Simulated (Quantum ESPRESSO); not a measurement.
# Zone-centre vibrations of PbSe

Clausthalite (PbSe), cubic, space group Fm3̄m (No. 225); a = 6.128 Å. Zone-centre modes computed with PBE+D3(BJ) in Quantum ESPRESSO (a plane-wave cutoff of 544 eV and 12 × 12 × 12 k-points), at the computed lattice constants. Each line is drawn with a width of 4 cm⁻¹, chosen for the plot; the lines are those of transverse modes, and the longitudinal ones of polar modes lie higher.

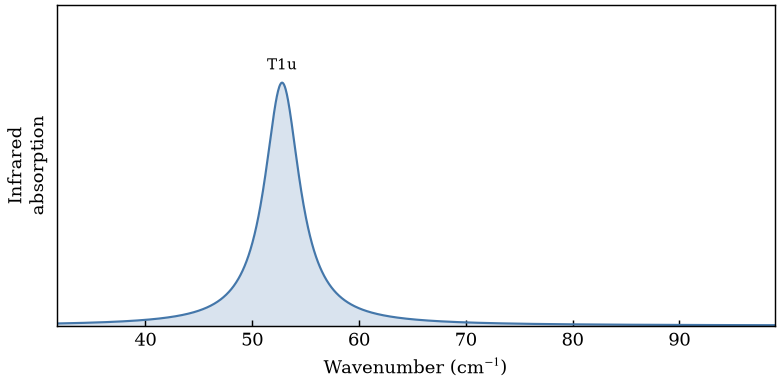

With two atoms in the primitive cell there are 3 optical modes. The two transverse ones lie at 52.8 cm⁻¹; the longitudinal one is lifted by its electric field.

The lowest polar modes of PbSe at the zone centre depend strongly on volume, functional and k-points, so their values here are no measure of the real ones.

Wall times in the study that this comes from, which may hold more runs than are used here (PBE+D3(BJ), PbSe, 2 atoms, k-mesh 12×12×12, cutoff 40 Ry), on shared hosts:

| program | run | hardware | wall time |
| --- | --- | --- | --- |
| Quantum ESPRESSO's pw.x | SCF | 4 MPI ranks of Intel Xeon Platinum 8259CL at 2.50GHz (Skylake/Cascade Lake) | 17 s |
| Quantum ESPRESSO's ph.x | phonons by linear response | 4 MPI ranks of Intel Xeon Platinum 8259CL at 2.50GHz (Skylake/Cascade Lake) | 5 min |
| Quantum ESPRESSO's dynmat.x | zone-centre modes, IR and Raman | 1 thread of Intel Xeon Platinum 8259CL at 2.50GHz (Skylake/Cascade Lake) | 0.66 s |

Each time is that of one step. Some steps read the files of earlier runs, which need not all be listed here.

[This study's Quantum ESPRESSO runs used version 7.5.]
